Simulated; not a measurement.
# SiNi: magnetic states

Aim: for SiNi, compare magnetic states; the runs are relaxing cell and atoms and single point.

Method: DFT r2SCAN, scalar-relativistic, plane waves, PAW.

### Step 1. The starting structure

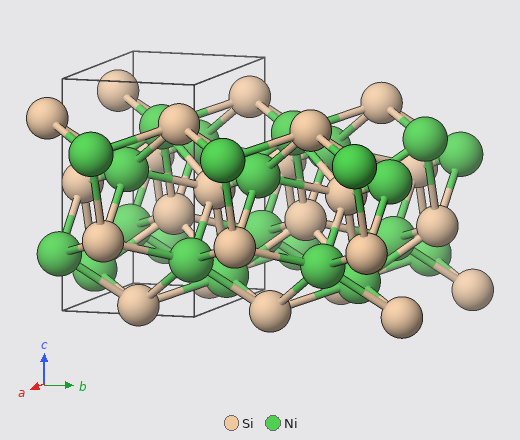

The starting structure, seen slightly off an axis (silicon light orange, nickel green). 2×3×1 cells are drawn.

Structure file:

```
Si Ni
1.0
     5.17310    0.00000    0.00000
     0.00000    3.33810    0.00000
     0.00000    0.00000    5.60490
Si Ni
4 4
Direct
  0.32128 0.75000 0.08250
  0.17872 0.25000 0.58250
  0.82128 0.75000 0.41750
  0.67872 0.25000 0.91750
  0.00779 0.25000 0.18752
  0.49221 0.75000 0.68752
  0.50779 0.25000 0.31248
  0.99221 0.75000 0.81248
```

The structure rests on an entry of the Crystallography Open Database; cell or positions may have been set otherwise for this series.

### Step 2. Relaxing cell and atoms: SiNi, no spin

input.yaml

```yaml
crystal:
  lattice:
    - [5.1731, 0.0, 0.0]
    - [0.0, 3.3381, 0.0]
    - [0.0, 0.0, 5.6049]
  atoms:
    - { symbol: Si, position: [0.32128, 0.75, 0.0825] }
    - { symbol: Si, position: [0.17872, 0.25, 0.5825] }
    - { symbol: Si, position: [0.82128, 0.75, 0.4175] }
    - { symbol: Si, position: [0.67872, 0.25, 0.9175] }
    - { symbol: Ni, position: [0.00779, 0.25, 0.18752] }
    - { symbol: Ni, position: [0.49221, 0.75, 0.68752] }
    - { symbol: Ni, position: [0.50779, 0.25, 0.31248] }
    - { symbol: Ni, position: [0.99221, 0.75, 0.81248] }
scf:
  occupations: { method: gaussian, width: 0.05 }
output:
  forces: true
  stress: true
hamiltonian:
  xc: r2scan
kpoints:
  mp_grid: { grid: [6, 9, 6] }
relax:
  f_tol: 0.002
  cell: { stress_tol: 0.02 }
```

Command:

```
$ dft run input.yaml --threads 4 --pin off --max-ram 12288MiB --backend cpu --events-out ev --progress --plain --runs-dir out
```

Standard output:

```text
Warning: RAYON_NUM_THREADS=4 ignored (pool sized by the plan → 4); use --threads N
Engine: dft, x86_64-unknown-linux-gnu
Pseudopotentials: kind: paw
Pseudopotential: Si, paw, valence charge 4, recommended cutoff 500 eV (meta_gga), Si.paw
Pseudopotential: Ni, paw, valence charge 18, recommended cutoff 500 eV (meta_gga), Ni.paw
Functional definition: r2SCAN
  parameter k0 = 0.174
  parameter k1 = 0.065
  parameter a1 = 4.9479
  exchange = r2scan_x(k0 = k0, k1 = k1, a1 = a1)
  correlation = r2scan_c
Crystal: 8 atoms, lattice volume = 96.787 Å³
Basis set: ecut = 500 eV, 2451 PW (Γ), exchange–correlation on 160×100×180 points (64 copies of the dense FFT grid, shifted against one another)
Bands: 53, of which v1, the nominal top of the filled ones, is band 44 counted from 1 (43 counted from 0)
Symmetry: 8 space group operations
Space group: Pnma (ITA 62), of the structure as read, at distance tolerance 4.6e-5 Å
k-points: 80 of 324
Non-local potential: Si, projectors of the file, l = 0: 2, l = 1: 2, l = 2: 2
Non-local potential: Ni, projectors of the file, l = 0: 3, l = 1: 2, l = 2: 3, l = 3: 1
PAW form: soft (Blöchl's): semilocal exchange-correlation on the pseudo side does not see the compensation charge
PAW frozen core: Si, regenerated for the run's functional (the file was generated under x = pbe(κ = 0.804, μ = 0.2195149727645171), c = pbe(β = 0.06672455060314922))
PAW frozen core: Ni, regenerated for the run's functional (the file was generated under x = pbe(κ = 0.804, μ = 0.2195149727645171), c = pbe(β = 0.06672455060314922))
PAW one-centre angular grid: Si, 302 points (default); XC on 160 Gauss nodes
PAW one-centre angular grid: Ni, 590 points (default); XC on 160 Gauss nodes
Initial density: superposition of atomic densities (neutral atoms: chi_scale 0, normalization atom), corrected by the library's trained network
Initial wavefunctions: pseudopotential atomic-orbital guess
Functional: x = r2scan, c = r2scan; τ floored in thin density (d = 2e-4 eV/Å³)
SCF iter   1: F=—  HF=-25941.004971 eV  |F-HF|=—  |Δ(HF+E_count)|=         —  Δρ=2.89e-2  dr2=6.83e-1  dr2_τ=2.23e-1  ethr=1.77e-3  ⟨swp⟩=6.7  Hψ=16815  notcnv=0  defer=18
preconditioner: auto → Kerker (q_TF=auto, 2.685 Å⁻¹)  [metal: Δε(μ)=0.032 eV  Ē_g=7.552 eV  σ=0.050 eV  W_gap=0.32  n_scr=38 (ndim 8)  ℏωp=28.2 eV  f_vac=0.000  D(μ)=1.59/eV (n_scr^D=8)]
SCF iter   2: F=—  HF=-25941.271207 eV  |F-HF|=—  |Δ(HF+E_count)|=   2.66e-1  Δρ=2.47e-2  dr2=2.99e-1  dr2_τ=3.87e-3  ethr=7.77e-4  ⟨swp⟩=3.0  Hψ=7788  notcnv=0  defer=277
SCF iter   3: F=—  HF=-25941.217414 eV  |F-HF|=—  |Δ(HF+E_count)|=   5.38e-2  Δρ=7.23e-3  dr2=5.29e-2  dr2_τ=1.15e-4  ethr=3.40e-4  ⟨swp⟩=3.0  Hψ=6479  notcnv=0  defer=277
SCF iter   4: F=—  HF=-25941.210014 eV  |F-HF|=—  |Δ(HF+E_count)|=   7.40e-3  Δρ=2.23e-3  dr2=2.56e-3  dr2_τ=2.97e-5  ethr=6.01e-5  ⟨swp⟩=2.0  Hψ=6436  notcnv=0  defer=278
SCF iter   5: F=—  HF=-25941.210539 eV  |F-HF|=—  |Δ(HF+E_count)|=   5.26e-4  Δρ=1.10e-3  dr2=6.77e-4  dr2_τ=1.88e-5  ethr=2.91e-6  ⟨swp⟩=2.0  Hψ=7618  notcnv=0  defer=278
SCF iter   6: F=—  HF=-25941.210579 eV  |F-HF|=—  |Δ(HF+E_count)|=   4.03e-5  Δρ=6.99e-4  dr2=2.81e-4  dr2_τ=1.61e-6  ethr=7.69e-7  ⟨swp⟩=2.0  Hψ=6075  notcnv=0  defer=278
SCF iter   7: F=—  HF=-25941.210604 eV  |F-HF|=—  |Δ(HF+E_count)|=   2.50e-5  Δρ=2.92e-4  dr2=4.82e-5  dr2_τ=5.00e-7  ethr=3.20e-7  ⟨swp⟩=1.0  Hψ=3963  notcnv=0  defer=278
SCF iter   8: F=—  HF=-25941.210604 eV  |F-HF|=—  |Δ(HF+E_count)|=   7.44e-7  Δρ=7.43e-5  dr2=3.99e-6  dr2_τ=5.85e-8  ethr=5.48e-8  ⟨swp⟩=2.4  Hψ=6578  notcnv=0  defer=278
SCF iter   9: F=—  HF=-25941.210604 eV  |F-HF|=—  |Δ(HF+E_count)|=   6.22e-7  Δρ=2.71e-5  dr2=4.37e-7  dr2_τ=4.09e-9  ethr=4.53e-9  ⟨swp⟩=2.4  Hψ=6833  notcnv=0  defer=278
SCF iter  10: F=-25941.210604 eV  HF=-25941.210604 eV  |F-HF|=8.44e-10  |Δ(HF+E_count)|=   1.67e-8  Δρ=1.64e-6  dr2=2.89e-9  dr2_τ=3.74e-11  ethr=1.14e-10  ⟨swp⟩=5.0  Hψ=17086  notcnv=0
SCF 1 converged in 10 iterations: F = -25941.210604 eV  dr2 = 2.89e-9
relax step   1: F+E_penalty+E_count = -25941.21060433 eV  Δ(F+E_penalty+E_count) = +0.000e0 eV  max|allowed force component| = 1.121e-1 eV/Å  Δτ_max = 0.0000 Å  P = -3.238 GPa  Ω = 96.787 Å³  (10 SCF iters, dr2 threshold 1.00e-7 eV, accepted)
Crystal: 8 atoms, lattice volume = 95.852 Å³
Basis set: ecut = 500 eV, 2431 PW (Γ), exchange–correlation on 160×100×180 points (64 copies of the dense FFT grid, shifted against one another)
Initial density: handed on by an earlier stage of this run
Initial wavefunctions: those handed on with the density
iter 1 solved again at ethr=2.08e-6 eV; its pass at ethr=3.10e-3 eV (dr2=1.83e-3 eV) is discarded
SCF iter   1: F=—  HF=-25941.219717 eV  |F-HF|=—  |Δ(HF+E_count)|=         —  Δρ=1.71e-3  dr2=1.62e-3  dr2_τ=5.02e-3  ethr=2.08e-6  ⟨swp⟩=2.1  Hψ=18320  notcnv=0
preconditioner: auto → Kerker (q_TF=auto, 2.690 Å⁻¹)  [metal: Δε(μ)=0.015 eV  Ē_g=7.524 eV  σ=0.050 eV  W_gap=0.17  n_scr=38 (ndim 8)  ℏωp=28.4 eV  f_vac=0.000  D(μ)=1.67/eV (n_scr^D=8)]
SCF iter   2: F=—  HF=-25941.226033 eV  |F-HF|=—  |Δ(HF+E_count)|=   6.32e-3  Δρ=1.67e-3  dr2=1.73e-3  dr2_τ=1.25e-5  ethr=1.84e-6  ⟨swp⟩=2.0  Hψ=7946  notcnv=0
SCF iter   3: F=—  HF=-25941.225789 eV  |F-HF|=—  |Δ(HF+E_count)|=   2.43e-4  Δρ=4.09e-4  dr2=1.45e-4  dr2_τ=2.03e-6  ethr=1.84e-6  ⟨swp⟩=2.0  Hψ=5628  notcnv=0
SCF iter   4: F=—  HF=-25941.225793 eV  |F-HF|=—  |Δ(HF+E_count)|=   3.95e-6  Δρ=1.61e-4  dr2=3.04e-5  dr2_τ=6.14e-7  ethr=1.65e-7  ⟨swp⟩=2.3  Hψ=6684  notcnv=0
SCF iter   5: F=—  HF=-25941.225795 eV  |F-HF|=—  |Δ(HF+E_count)|=   1.38e-6  Δρ=7.10e-5  dr2=5.53e-6  dr2_τ=4.48e-8  ethr=3.45e-8  ⟨swp⟩=2.8  Hψ=8031  notcnv=0
SCF iter   6: F=—  HF=-25941.225795 eV  |F-HF|=—  |Δ(HF+E_count)|=   7.66e-7  Δρ=7.19e-5  dr2=2.55e-6  dr2_τ=8.26e-9  ethr=6.29e-9  ⟨swp⟩=2.0  Hψ=5833  notcnv=0
SCF iter   7: F=-25941.225795 eV  HF=-25941.225795 eV  |F-HF|=1.07e-7  |Δ(HF+E_count)|=   2.28e-8  Δρ=1.90e-5  dr2=1.64e-7  dr2_τ=7.00e-10  ethr=9.09e-10  ⟨swp⟩=3.8  Hψ=17184  notcnv=0
SCF 2 converged in 7 iterations: F = -25941.225795 eV  dr2 = 1.64e-7
relax step   2: F+E_penalty+E_count = -25941.22579519 eV  Δ(F+E_penalty+E_count) = -1.519e-2 eV  max|allowed force component| = 6.254e-2 eV/Å  Δτ_max = 0.0024 Å  P = -1.424 GPa  Ω = 95.852 Å³  energy of the carried Pulay correction = +5.793e-4 eV  (7 SCF iters, dr2 threshold 8.00e-7 eV, accepted)
Crystal: 8 atoms, lattice volume = 95.134 Å³
Basis set: ecut = 500 eV, 2391 PW (Γ), exchange–correlation on 160×100×180 points (64 copies of the dense FFT grid, shifted against one another)
iter 1 solved again at ethr=1.69e-6 eV; its pass at ethr=3.10e-3 eV (dr2=1.49e-3 eV) is discarded
SCF iter   1: F=—  HF=-25941.225598 eV  |F-HF|=—  |Δ(HF+E_count)|=         —  Δρ=1.51e-3  dr2=1.37e-3  dr2_τ=4.11e-3  ethr=1.69e-6  ⟨swp⟩=2.0  Hψ=18147  notcnv=0
preconditioner: auto → Kerker (q_TF=auto, 2.693 Å⁻¹)  [metal: Δε(μ)=0.025 eV  Ē_g=7.580 eV  σ=0.050 eV  W_gap=0.28  n_scr=38 (ndim 8)  ℏωp=28.5 eV  f_vac=0.000  D(μ)=1.57/eV (n_scr^D=8)]
SCF iter   2: F=—  HF=-25941.229992 eV  |F-HF|=—  |Δ(HF+E_count)|=   4.39e-3  Δρ=1.40e-3  dr2=1.19e-3  dr2_τ=1.01e-5  ethr=1.55e-6  ⟨swp⟩=2.0  Hψ=7764  notcnv=0
SCF iter   3: F=—  HF=-25941.229827 eV  |F-HF|=—  |Δ(HF+E_count)|=   1.64e-4  Δρ=4.16e-4  dr2=1.50e-4  dr2_τ=1.87e-6  ethr=1.35e-6  ⟨swp⟩=2.0  Hψ=5672  notcnv=0
SCF iter   4: F=—  HF=-25941.229820 eV  |F-HF|=—  |Δ(HF+E_count)|=   7.14e-6  Δρ=1.48e-4  dr2=2.83e-5  dr2_τ=4.90e-7  ethr=1.71e-7  ⟨swp⟩=2.2  Hψ=6515  notcnv=0
SCF iter   5: F=—  HF=-25941.229819 eV  |F-HF|=—  |Δ(HF+E_count)|=   7.19e-7  Δρ=7.15e-5  dr2=4.72e-6  dr2_τ=3.55e-8  ethr=3.21e-8  ⟨swp⟩=2.6  Hψ=7502  notcnv=0
SCF iter   6: F=—  HF=-25941.229820 eV  |F-HF|=—  |Δ(HF+E_count)|=   4.55e-7  Δρ=5.28e-5  dr2=1.36e-6  dr2_τ=6.30e-9  ethr=5.36e-9  ⟨swp⟩=2.0  Hψ=5962  notcnv=0
SCF iter   7: F=-25941.229820 eV  HF=-25941.229820 eV  |F-HF|=9.41e-8  |Δ(HF+E_count)|=   5.10e-8  Δρ=1.65e-5  dr2=1.32e-7  dr2_τ=3.97e-10  ethr=9.09e-10  ⟨swp⟩=4.4  Hψ=15543  notcnv=0
SCF 3 converged in 7 iterations: F = -25941.229820 eV  dr2 = 1.32e-7
relax step   3: F+E_penalty+E_count = -25941.22981975 eV  Δ(F+E_penalty+E_count) = -4.025e-3 eV  max|allowed force component| = 7.350e-3 eV/Å  Δτ_max = 0.0029 Å  P = +0.061 GPa  Ω = 95.134 Å³  energy of the carried Pulay correction = +1.028e-3 eV  (7 SCF iters, dr2 threshold 8.00e-7 eV, accepted)
[... 10 lines left out ...]
relax step   4: F+E_penalty+E_count = -25941.22983097 eV  Δ(F+E_penalty+E_count) = -1.122e-5 eV  max|allowed force component| = 3.686e-3 eV/Å  Δτ_max = 0.0003 Å  P = +0.011 GPa  Ω = 95.162 Å³  energy of the carried Pulay correction = +1.010e-3 eV  (6 SCF iters, dr2 threshold 3.37e-8 eV, accepted)
[... 11 lines left out ...]
relax step   5: F+E_penalty+E_count = -25941.22984118 eV  Δ(F+E_penalty+E_count) = -1.021e-5 eV  max|allowed force component| = 3.635e-3 eV/Å  Δτ_max = 0.0014 Å  P = +0.011 GPa  Ω = 95.156 Å³  energy of the carried Pulay correction = +1.014e-3 eV  (7 SCF iters, dr2 threshold 4.01e-9 eV, accepted)
[... 11 lines left out ...]
relax step   6: F+E_penalty+E_count = -25941.22984057 eV  Δ(F+E_penalty+E_count) = +6.137e-7 eV  max|allowed force component| = 4.061e-4 eV/Å  Δτ_max = 0.0006 Å  P = -0.001 GPa  Ω = 95.169 Å³  energy of the carried Pulay correction = +1.006e-3 eV  (7 SCF iters, dr2 threshold 8.26e-10 eV, accepted)
Initial wavefunctions: pseudopotential atomic-orbital guess (no wavefunctions were taken with the density)
iter 1 solved again at ethr=3.78e-7 eV; its pass at ethr=3.10e-3 eV (dr2=3.32e-4 eV) is discarded
SCF iter   1: F=—  HF=-25941.228861 eV  |F-HF|=—  |Δ(HF+E_count)|=         —  Δρ=4.53e-5  dr2=5.42e-7  dr2_τ=5.27e-7  ethr=3.78e-7  ⟨swp⟩=3.1  Hψ=29081  notcnv=0
SCF iter   2: F=—  HF=-25941.228861 eV  |F-HF|=—  |Δ(HF+E_count)|=   4.26e-7  Δρ=9.07e-5  dr2=4.85e-6  dr2_τ=7.39e-8  ethr=6.16e-10  ⟨swp⟩=2.8  Hψ=8629  notcnv=0
SCF iter   3: F=—  HF=-25941.228861 eV  |F-HF|=—  |Δ(HF+E_count)|=   4.09e-8  Δρ=4.33e-5  dr2=9.09e-7  dr2_τ=4.59e-8  ethr=6.16e-10  ⟨swp⟩=2.0  Hψ=7755  notcnv=0
SCF iter   4: F=—  HF=-25941.228860 eV  |F-HF|=—  |Δ(HF+E_count)|=   3.35e-7  Δρ=7.40e-6  dr2=1.61e-8  dr2_τ=5.24e-10  ethr=6.16e-10  ⟨swp⟩=2.0  Hψ=7431  notcnv=0
SCF iter   5: F=—  HF=-25941.228860 eV  |F-HF|=—  |Δ(HF+E_count)|=   4.81e-8  Δρ=3.96e-6  dr2=9.11e-9  dr2_τ=2.26e-10  ethr=1.82e-11  ⟨swp⟩=2.0  Hψ=7754  notcnv=0
SCF iter   6: F=—  HF=-25941.228860 eV  |F-HF|=—  |Δ(HF+E_count)|=  3.42e-10  Δρ=4.60e-7  dr2=8.12e-11  dr2_τ=8.68e-12  ethr=1.03e-11  ⟨swp⟩=2.6  Hψ=6231  notcnv=0
SCF iter   7: F=-25941.228860 eV  HF=-25941.228860 eV  |F-HF|=0.00e0  |Δ(HF+E_count)|=  8.00e-11  Δρ=6.62e-8  dr2=3.51e-12  dr2_τ=1.60e-13  ethr=1.00e-12  ⟨swp⟩=5.2  Hψ=23140  notcnv=0
SCF 7 converged in 7 iterations: F = -25941.228860 eV  dr2 = 3.51e-12
relax step   7: F+E_penalty+E_count = -25941.22886047 eV  Δ(F+E_penalty+E_count) = +9.801e-4 eV  max|allowed force component| = 3.922e-4 eV/Å  Δτ_max = 0.0000 Å  P = -0.010 GPa  Ω = 95.169 Å³  stress off target by 1.48e-2 GPa  SCF on the basis re-selected at this cell (its energy is not comparable with the rows above)  (7 SCF iters)
basis re-selected at this cell: Δ(F+E_penalty+E_count) = +9.801e-4 eV, ΔP = -0.009 GPa vs the last step (what re-selecting the basis moved, of the pressure what is left beyond the Pulay correction that the steps carried, after the strain that the cell walked since its last selection, with what the two solves' SCF thresholds leave and, on support functions, any second-order correction that the steps lacked; it is no measure of the basis error at this ecutwfc). This SCF's stress stands 1.48e-2 GPa from its target on what of the cell is left free (relax.cell.stress_tol is 2.00e-2 GPa) and its largest allowed force component is 3.92e-4 eV/Å (relax.f_tol is 2.00e-3 eV/Å): within both
SCF converged after 7 iterations
Free energy (F): -25941.228860 eV
Harris-Foulkes:  -25941.228860 eV  (|F-HF|=0.00e0)
Internal energy: -25941.226959 eV  (E = F + TS)
E sigma→0 (E₀):  -25941.227910 eV
Entropy (-TS):   -0.001901 eV (-0.238 meV/atom)
Fermi energy:    14.956530 eV
--- Per-component energies (eV) ---
  E_band       = -1381.831053
  E_kinetic    = 1312.843650
  E_local      = -17771.143832  (includes V_loc(G=0)·N_el)
  E_nonlocal   = 2650.791459
  E_hartree    = 7657.906539
  E_xc         = -531.254087
  E_vxc        = -684.423712  (∫ρ·V_xc dr)
  E_paw        = -8653.121581  (= ΣΔE_a)
  E_vpaw       = -2250.691348  (= ΣTr[D̂ρ^β])
  E_aug_tail   = 0.000991  (compensation charges beyond the density's cutoff)
  E_vtau       = 44.978614  (kinetic-family band-sum trace: ∫τ·v_τ [+ j·A + Jᵃ·Aᵃ] dr)
  E_ewald      = -10605.744092
  E_core_change = -1.506006  (= ΣΔE_core)
  E_smearing   = -0.001901  (= −TS)
  E_closure    = -0.000000  (closes the sum)
  Σ components = -25941.228860   (vs F -25941.228860, Δ=0.00e0)
--- Forces (eV/Å), atoms counted from 1 ---
  atom   1  Si     0.00039215     0.00000000    -0.00017304
  atom   2  Si    -0.00039215    -0.00000000    -0.00017304
  atom   3  Si     0.00039215     0.00000000     0.00017304
  atom   4  Si    -0.00039215    -0.00000000     0.00017304
  atom   5  Ni    -0.00004852     0.00000000    -0.00002614
  atom   6  Ni     0.00004852     0.00000000    -0.00002614
  atom   7  Ni    -0.00004852    -0.00000000     0.00002614
  atom   8  Ni     0.00004852    -0.00000000     0.00002614
  max |Σ_I F_I| component: 6.94e-18 eV/Å
--- Stress (GPa, compression-positive) ---
       -0.014771       0.000000      -0.000000
        0.000000      -0.008192      -0.000000
       -0.000000      -0.000000      -0.006527
  P = ⅓ Tr σ = -0.0098 GPa (-0.098 kbar)
--- Relaxed structure (6 steps of the walk, 6 accepted, 1 SCFs on fresh bases) ---
  F+E_penalty+E_count = -25941.22886047 eV   max|allowed force component| = 3.922e-4 eV/Å   (the final SCF, on the basis selected at the relaxed cell)
  cell:  # Å, volume = 95.1686 Å³
    - [5.141670785554148, -3.010835983402917e-33, 3.535818030101989e-18]
    - [-1.8028114006387917e-33, 3.323066045541033, 1.3389732935409855e-33]
    - [3.830953679016188e-18, 2.24822845719657e-33, 5.569940292889891]
  atoms:
    - { symbol: Si, position: [0.32100841915070055, 0.7499999999999999, 0.08241655695435095] }
    - { symbol: Si, position: [0.17899158084929948, 0.24999999999999997, 0.5824165569543509] }
    - { symbol: Si, position: [0.8210084191507006, 0.7499999999999999, 0.41758344304564904] }
    - { symbol: Si, position: [0.6789915808492994, 0.24999999999999997, 0.9175834430456491] }
    - { symbol: Ni, position: [0.007555755629369019, 0.24999999999999997, 0.18855573028524084] }
    - { symbol: Ni, position: [0.49244424437063095, 0.7499999999999999, 0.6885557302852408] }
    - { symbol: Ni, position: [0.507555755629369, 0.24999999999999997, 0.3114442697147591] }
    - { symbol: Ni, position: [0.9924442443706311, 0.7499999999999999, 0.8114442697147591] }
```

Wall time 55 s (4 threads of AMD EPYC 7R13 (Zen 3), shared host); peak memory 0.94 GiB.

Relaxation path:

| step | E - E(step 1) (eV/cell) | largest force component (eV/Å) | pressure (GPa) | volume (Å³) |
| --- | --- | --- | --- | --- |
| 1 | 0.0000 | 0.1121 | -3.24 | 96.79 |
| 2 | -0.0152 | 0.0625 | -1.42 | 95.85 |
| 3 | -0.0192 | 0.0073 | 0.06 | 95.13 |
| 4 | -0.0192 | 0.0037 | 0.01 | 95.16 |
| 5 | -0.0192 | 0.0036 | 0.01 | 95.16 |
| 6 | -0.0192 | 0.0004 | 0.00 | 95.17 |
| 7 | -0.0183 | 0.0004 | -0.01 | 95.17 |

Step 1 is the start. Step 7 repeats the geometry before it on a plane-wave basis chosen anew for that cell, so its energy need not be comparable with the rows above.

|  | before | after | change |
| --- | --- | --- | --- |
| a (Å) | 5.173 | 5.142 | -0.6 % |
| b (Å) | 3.338 | 3.323 | -0.5 % |
| c (Å) | 5.605 | 5.570 | -0.6 % |
| volume (Å³/atom) | 12.10 | 11.90 | -1.7 % |
| shortest distance (Å) | 2.278 | 2.265 | -0.5 % |
| space group (0.01 Å) | Pnma | Pnma | same |

The run keeps the 8 symmetry operations of the start, so it could not have lowered the symmetry.

### Step 3. Single point

Edit input.yaml of step 2 so:

```diff
@@ -16,5 +16,3 @@
   occupations: { method: gaussian, width: 0.05 }
-output:
-  forces: true
-  stress: true
+output: {}
 hamiltonian:
@@ -23,4 +21 @@
   mp_grid: { grid: [6, 9, 6] }
-relax:
-  f_tol: 0.002
-  cell: { stress_tol: 0.02 }
```

Command:

```
$ dft run input.yaml --threads 4 --pin off --max-ram 12288MiB --backend cpu --events-out ev --progress --plain --runs-dir out
```

Standard output, cut to the lines that bear on the results:

```text
Warning: RAYON_NUM_THREADS=4 ignored (pool sized by the plan → 4); use --threads N
[...]
Pseudopotentials: kind: paw
Pseudopotential: Si, paw, valence charge 4, recommended cutoff 500 eV (meta_gga), Si.paw
Pseudopotential: Ni, paw, valence charge 18, recommended cutoff 500 eV (meta_gga), Ni.paw
Functional definition: r2SCAN
[...]
Crystal: 8 atoms, lattice volume = 96.787 Å³
Basis set: ecut = 500 eV, 2451 PW (Γ), exchange–correlation on 160×100×180 points (64 copies of the dense FFT grid, shifted against one another)
Bands: 52, of which v1, the nominal top of the filled ones, is band 44 counted from 1 (43 counted from 0)
Symmetry: 8 space group operations
Space group: Pnma (ITA 62), of the structure as read, at distance tolerance 4.6e-5 Å
k-points: 80 of 324
[...]
SCF iter   1: F=—  HF=-25941.005085 eV  |F-HF|=—  |Δ(HF+E_count)|=         —  Δρ=2.89e-2  dr2=6.85e-1  dr2_τ=2.23e-1  ethr=1.77e-3  ⟨swp⟩=6.9  Hψ=16732  notcnv=0  defer=14
[...]
SCF iter  10: F=-25941.210604 eV  HF=-25941.210604 eV  |F-HF|=8.04e-10  |Δ(HF+E_count)|=   1.71e-8  Δρ=1.64e-6  dr2=2.89e-9  dr2_τ=3.65e-11  ethr=1.14e-10  ⟨swp⟩=3.3  Hψ=11572  notcnv=0
[...]
SCF converged after 10 iterations
Free energy (F): -25941.210604 eV
[...]
E sigma→0 (E₀):  -25941.209496 eV
Entropy (-TS):   -0.002216 eV (-0.277 meV/atom)
Fermi energy:    14.631907 eV
[...]
```

Wall time 8.4 s (4 threads of AMD EPYC 7R13 (Zen 3), shared host); peak memory 0.88 GiB.

### Step 4. Single point: moments ++++

input.yaml

```yaml
crystal:
  lattice:
    - [5.1731, 0.0, 0.0]
    - [0.0, 3.3381, 0.0]
    - [0.0, 0.0, 5.6049]
  atoms:
    - { symbol: Si, position: [0.32128, 0.75, 0.0825] }
    - { symbol: Si, position: [0.17872, 0.25, 0.5825] }
    - { symbol: Si, position: [0.82128, 0.75, 0.4175] }
    - { symbol: Si, position: [0.67872, 0.25, 0.9175] }
    - { symbol: Ni, position: [0.00779, 0.25, 0.18752], spin: 1.5 }
    - { symbol: Ni, position: [0.49221, 0.75, 0.68752], spin: 1.5 }
    - { symbol: Ni, position: [0.50779, 0.25, 0.31248], spin: 1.5 }
    - { symbol: Ni, position: [0.99221, 0.75, 0.81248], spin: 1.5 }
magnetization:
  spin_polarized: true
scf:
  occupations: { method: gaussian, width: 0.05 }
output:
  populations: true
hamiltonian:
  xc: r2scan
kpoints:
  mp_grid: { grid: [6, 9, 6] }
```

Command:

```
$ dft run input.yaml --threads 4 --pin off --max-ram 12288MiB --backend cpu --events-out ev --progress --plain --runs-dir out
```

Standard output, cut to the lines that bear on the results:

```text
[...]
WARN: the starting moments were not kept: the SCF closed with an absolute magnetisation of 1.8e-5 μB, where they sum to 6 μB in size (4 sites). That is at most 0.1 of that sum. Measured as dr2_m measures the in/out step, that magnetisation stands 6.1e-11 eV from none, at or under the [...]
this state was not tested for a lower state beside it, because the mixer in use, unlike msr1, does not test its closes by its own steps (another_mixer; see scf.mixing.algorithm and scf.lower_state_search)
SCF converged after 20 iterations
Magnetization: -0.0000 μB (44.0000 up, 44.0000 down)
Absolute magnetization: 0.0000 μB (∫|ρ↑−ρ↓|, with the PAW one-centre terms)
Spin contamination: 0.0000 ħ² per cell (⟨S²⟩ above its minimum at these occupations)
[...]
Free energy (F): -25941.210604 eV
[...]
E sigma→0 (E₀):  -25941.209496 eV
Entropy (-TS):   -0.002216 eV (-0.277 meV/atom)
Fermi energy:    14.631910 eV
[...]
--- Band table (eV; the first three rows and the last of 160) ---
[...]
--- Löwdin populations: 8 sites ---
  site symbol       q [e]    m [muB]
     0     Si      4.2510     0.0000
     1     Si      4.2510     0.0000
     2     Si      4.2510     0.0000
     3     Si      4.2510     0.0000
     4     Ni     17.4976    -0.0000
     5     Ni     17.4976    -0.0000
     6     Ni     17.4976    -0.0000
     7     Ni     17.4976    -0.0000
  spilling = 0.011425 (of n_electrons = 88.000000)
```

Run time: 44 s. Hardware: 4 threads of AMD EPYC 7R13 (Zen 3), shared host; peak memory 1.3 GiB.

Site by site:

```csv
atom,Löwdin electrons
Si1,4.25
Si2,4.25
Si3,4.25
Si4,4.25
Ni5,17.50
Ni6,17.50
Ni7,17.50
Ni8,17.50
```

The Löwdin counts miss 1.01 of the 88 electrons, which the atomic orbitals do not span, so they are no charges.

(Continued in part 2 of 2.)
